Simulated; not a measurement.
# ClH₆MgNSi₂: trial inputs and their diagnosis

Aim: try 3 inputs for ClH₆MgNSi₂ as typed, read how each ends, and find what has to change.

The runs use an electronic-structure code, Gaussian basis; the settings change from run to run.

## 1. The molecule

An earlier PBE0-D4 in a triple-zeta def2 set relaxation fixed the geometry.

11 atoms, charge 0, spin multiplicity 1.

Atoms are counted from 1 here; the program's logs count them from 0.

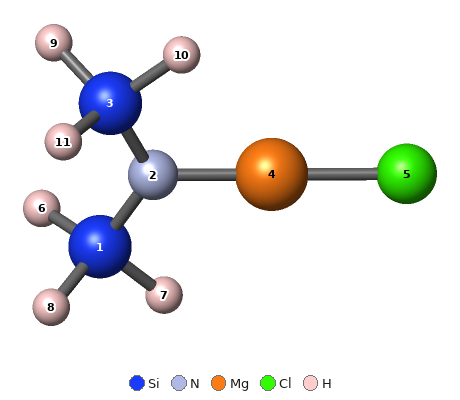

The structure; silicon blue, nitrogen light blue, magnesium orange, chlorine green, hydrogen pink; atoms are numbered from 1 in the order of the file.

## 2. Attempt 1

The input, in.yaml:

```yaml
crystal:
  periodic: [false, false, false]
  atoms:
    - {symbol: Si, position_ang: [-2.644207, -1.355692, 0.997318]}
    - {symbol: N, position_ang: [-0.027914, 0.142593, -0.175731]}
    - {symbol: Si, position_ang: [3.019781, -0.225678, 0.844411]}
    - {symbol: Mg, position_ang: [-0.548543, 2.455990, -2.893309]}
    - {symbol: Cl, position_ang: [-1.145811, 5.090181, -5.986785]}
    - {symbol: H, position_ang: [-3.145429, -0.780437, 3.708422]}
    - {symbol: H, position_ang: [-4.862362, -0.424383, -0.501347]}
    - {symbol: H, position_ang: [-2.548086, -4.157404, 0.726570]}
    - {symbol: H, position_ang: [3.404553, 0.525894, 3.531217]}
    - {symbol: H, position_ang: [4.626830, 1.472365, -0.759261]}
    - {symbol: H, position_ang: [3.994771, -2.851147, 0.547608]}
basis:
  gaussian: {orbitals: pcseg-2}
hamiltonian: {xc: {name: LC-wPBE}}
output: {forces: true}
```

Run with:

```sh
> dft run in.yaml --threads 4 --pin off --events-out ev --progress --plain --max-ram 10444MiB
```

Log (excerpt; [...] marks lines left out):

```text
Functional definition: LC-wPBE
  name "LC-wPBE"
  cite "Vydrov & Scuseria, J. Chem. Phys. 125, 234109 (2006) doi:10.1063/1.2409292"
  cite "Heyd & Scuseria, J. Chem. Phys. 120, 7274 (2004) doi:10.1063/1.1668634"
  cite "Ernzerhof & Perdew, J. Chem. Phys. 109, 3313 (1998) doi:10.1063/1.476928"
  cite "Perdew, Burke & Ernzerhof, Phys. Rev. Lett. 77, 3865 (1996) doi:10.1103/PhysRevLett.77.3865"
  parent pbe
[...]
1467 factors; their error is unknown
452 factors; integrals over basis functions are off by at most 2.2e-4 eV
[...]
mean field -35263.27080946 eV, -1295.9012999442 hartree, gradient 2.8e-6 eV, S^2 0.000000; 18 other end points of the search recorded, 0 dependent functions left out
[...]
reference -35263.27080947 eV, -1295.9012999447 hartree; 35, 35 occupied and 200, 200 virtual orbitals, 1467 factors
Total energy: -35263.27080947 eV, -1295.9012999447 hartree
Atom 0 at    -2.644207    -1.355692     0.997318 Å, force    -1.199745    -0.548558     0.381241 eV/Å
Atom 1 at    -0.027914     0.142593    -0.175731 Å, force     0.011366    -0.040800     0.047910 eV/Å
Atom 2 at     3.019781    -0.225678     0.844411 Å, force     1.338562    -0.040238     0.310625 eV/Å
Atom 3 at    -0.548543     2.455990    -2.893309 Å, force    -0.037487     0.160913    -0.188700 eV/Å
Atom 4 at    -1.145811     5.090181    -5.986785 Å, force     0.187779    -0.828327     0.972733 eV/Å
Atom 5 at    -3.145429    -0.780437     3.708422 Å, force     0.454144    -0.407551    -2.118062 eV/Å
Atom 6 at    -4.862362    -0.424383    -0.501347 Å, force     1.720077    -0.676918     1.110849 eV/Å
Atom 7 at    -2.548086    -4.157404     0.726570 Å, force    -0.006527     2.196564     0.181465 eV/Å
Atom 8 at     3.404553     0.525894     3.531217 Å, force    -0.374349    -0.572637    -2.095088 eV/Å
Atom 9 at     4.626830     1.472365    -0.759261 Å, force    -1.264393    -1.273843     1.191373 eV/Å
Atom 10 at     3.994771    -2.851147     0.547608 Å, force    -0.829427     2.031396     0.205653 eV/Å
Dipole moment:     0.175653    -0.794486     0.931999 e Å
```

Run time: 18 s. Hardware: 4 threads of Intel Xeon Platinum 8488C, shared host; peak memory 0.58 GiB.

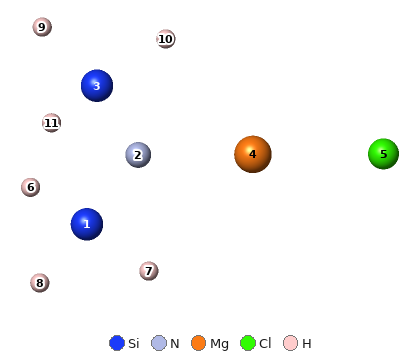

The geometry of this input.

What is wrong: The run converged, but a converged run isn't a right one. The coordinates are in bohr but typed as ångström. The shortest distance is 2.82 Å (Si3–H11), against 1.49 Å in the relaxed molecule. Its energy is no property of the relaxed molecule. Cure: take the coordinates from the file in ångström.

## 3. Attempt 2

The input, in.yaml:

```yaml
crystal:
  periodic: [false, false, false]
  atoms:
    - {symbol: Si, position_ang: [-1.379620, -0.649616, 0.495590]}
    - {symbol: N, position_ang: [-0.003306, 0.166940, 0.035509]}
    - {symbol: Si, position_ang: [1.561244, -0.136102, 0.503658]}
    - {symbol: Mg, position_ang: [-0.180639, 1.326230, -1.562433]}
    - {symbol: Cl, position_ang: [-0.565423, 2.832683, -3.063991]}
    - {symbol: H, position_ang: [-1.572435, -0.344257, 1.919754]}
    - {symbol: H, position_ang: [-2.592787, -0.260438, -0.276300]}
    - {symbol: H, position_ang: [-1.371566, -2.144346, 0.407752]}
    - {symbol: H, position_ang: [1.828384, 0.359205, 1.814374]}
    - {symbol: H, position_ang: [2.392343, 0.725478, -0.346594]}
    - {symbol: H, position_ang: [2.279737, -1.588469, 0.377541]}
basis:
  gaussian: {orbitals: cc-pVDZ}
magnetization: {spin_polarized: true, initial_magnetization: 1}
hamiltonian: {xc: {name: BLYP}, dispersion: d3bjatm}
output: {forces: true}
```

Same command.

Log:

```text
Error: a molecule whose nuclei and cores have a total charge of 70 cannot have a net charge of 0 together with 1 unpaired electrons
```

Wall time 0.05 s (4 threads of Intel Xeon Platinum 8488C, shared host).

**Diagnosis.** Refused before any calculation. The number of unpaired electrons doesn't fit the electron count. Its coordinates are also moved off the relaxed structure (shortest distance 1.43 Å, against 1.49 Å), and have to be restored too. Fix: make charge and initial_magnetization agree: an even electron count takes an even number of unpaired electrons.

## 4. Attempt 3

The input, in.yaml:

```yaml
crystal:
  periodic: [false, false, false]
  atoms:
    - {symbol: Si, position_ang: [-3.078358, -1.578282, 1.161067]}
    - {symbol: N, position_ang: [-0.032497, 0.166005, -0.204584]}
    - {symbol: Si, position_ang: [3.515597, -0.262732, 0.983054]}
    - {symbol: Mg, position_ang: [-0.638608, 2.859237, -3.368360]}
    - {symbol: Cl, position_ang: [-1.333941, 5.925935, -6.969752]}
    - {symbol: H, position_ang: [-3.661875, -0.908576, 4.317306]}
    - {symbol: H, position_ang: [-5.660710, -0.494062, -0.583663]}
    - {symbol: H, position_ang: [-2.966455, -4.840006, 0.845866]}
    - {symbol: H, position_ang: [3.963545, 0.612240, 4.111005]}
    - {symbol: H, position_ang: [5.386507, 1.714112, -0.883923]}
    - {symbol: H, position_ang: [4.650670, -3.319275, 0.637520]}
basis:
  gaussian: {orbitals: aug-pcseg-2}
hamiltonian: {xc: {name: B2PLYP}}
```

Launched as before.

Log:

```text
Functional definition: B2PLYP
  name "B2PLYP"
  cite "Grimme, J. Chem. Phys. 124, 034108 (2006) doi:10.1063/1.2148954"
  cite "Becke, Phys. Rev. A 38, 3098 (1988) doi:10.1103/PhysRevA.38.3098"
  cite "Lee, Yang & Parr, Phys. Rev. B 37, 785 (1988) doi:10.1103/PhysRevB.37.785"
  parameter a = 0.53
  parameter c = 0.27
  exchange = (1 - a)*b88_x + a*exact_x
  correlation = (1 - c)*lyp_c + c*(mp2_os + mp2_ss)
2243 factors; integrals over basis functions are off by at most 9.4e-4 eV
mean field evaluation 1: about -35204.1831 eV, gradient 1.0e2 eV
mean field evaluation 2: about -35204.1991 eV, gradient 1.0e2 eV
mean field evaluation 4: about -34844.8585 eV, gradient 1.7e2 eV
mean field evaluation 8: about -35242.1584 eV, gradient 3.5e1 eV
mean field evaluation 16: about -35251.5845 eV, gradient 8.3e-2 eV
mean field evaluation 32: about -35251.7734 eV, gradient 3.0e-6 eV
mean field evaluation 64: about -35251.7704 eV, gradient 7.3e-1 eV
mean field evaluation 96: about -35238.4045 eV, gradient 4.3e1 eV
mean field evaluation 128: about -35250.7867 eV, gradient 9.7e0 eV
mean field evaluation 160: about -35251.8632 eV, gradient 2.5e-3 eV
mean field evaluation 192: about -35251.6812 eV, gradient 4.0e0 eV
Error: SIGTERM received: run cancelled behind 192 evaluations of the mean field
```

Wall time 91 s (4 threads of Intel Xeon Platinum 8488C, shared host).

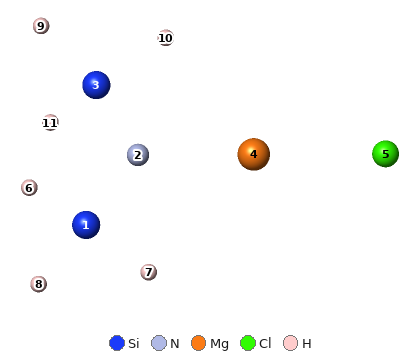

The geometry of this input.

Diagnosis: Time ran out. The geometry is stretched to more than twice its size. The shortest distance is 3.28 Å (Si3–H11), against 1.49 Å in the relaxed molecule. To mend it, use the relaxed coordinates.

## 5. How the tries ended

```csv
attempt,level,ended,cause,time
1,LC-wPBE/pcseg-2,converged,the coordinates are in bohr but typed as ångström,18 s
2,BLYP/cc-pVDZ,refused,the number of unpaired electrons doesn't fit the electron count,0.05 s
3,B2PLYP/aug-pcseg-2,timeout,the geometry is stretched to more than twice its size,91 s
```

1 converged, 1 refused, 1 timeout. A refusal costs next to no computing time. The dangerous case is the input that converges on a wrong geometry, charge, spin, basis or grid: often only a look at the input shows it.
